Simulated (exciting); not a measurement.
# The O K edge of SiO₂, electron and core hole interacting

SiO₂, trigonal, space group P3₂21 (No. 154); a = 4.916 Å and c = 5.408 Å. The absorbing O atom has two Si at 1.61 Å as nearest neighbours. The O K edge comes from the Bethe–Salpeter equation on PBEsol bands in exciting, an all-electron program, with 38 empty bands on 3 × 3 × 3 k-points and a Lorentzian half width of 0.45 eV. One curve leaves out the interaction between the excited electron and the core hole.

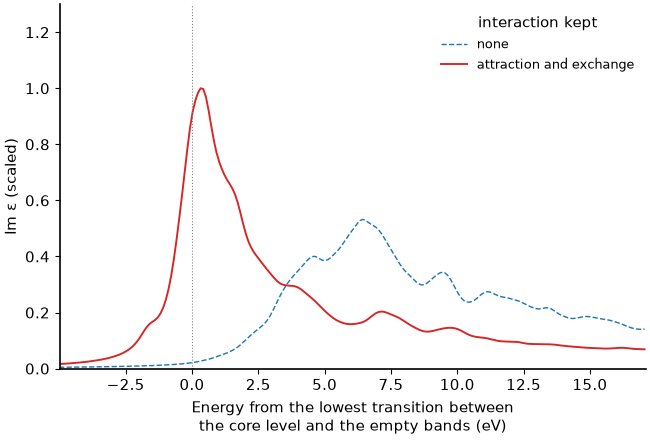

In the range drawn the curve without any interaction is highest at 6.4 eV, the one with the full interaction at 0.4 eV. Of the absorption drawn, the part below 3 eV rises from 6 to 58 %: the attraction between the electron and the hole moves weight down. The first bright line lies 1.6 eV below the plot's zero: there the electron is bound to the core hole, though the broadening merges the line with its neighbours. On 27 k-points such energies aren't converged. Fine structure above the first lines is partly a ripple of the mesh. The computed onset is no measured edge energy, so only energy differences are shown.

Measured cost of this study's runs, whether or not they are used above (exciting, PBEsol, LAPW, SiO2, 9 atoms, k-mesh 3×3×3), on shared hosts:

| run | empty bands | hardware | runs | wall time |
| --- | --- | --- | --- | --- |
| SCF | – | 4 MPI ranks of Arm Neoverse V1 | 2 | 7.5 to 8.1 min each |
| core-level BSE | 38 | 4 MPI ranks of Arm Neoverse V1 | 1 | 19 min |
| independent-particle core spectrum, from stored matrix elements | 38 | 4 threads of Arm Neoverse V1 | 1 | 1.5 s |

Each time is that of one step. Some steps read the files of earlier runs, which need not all be listed here.
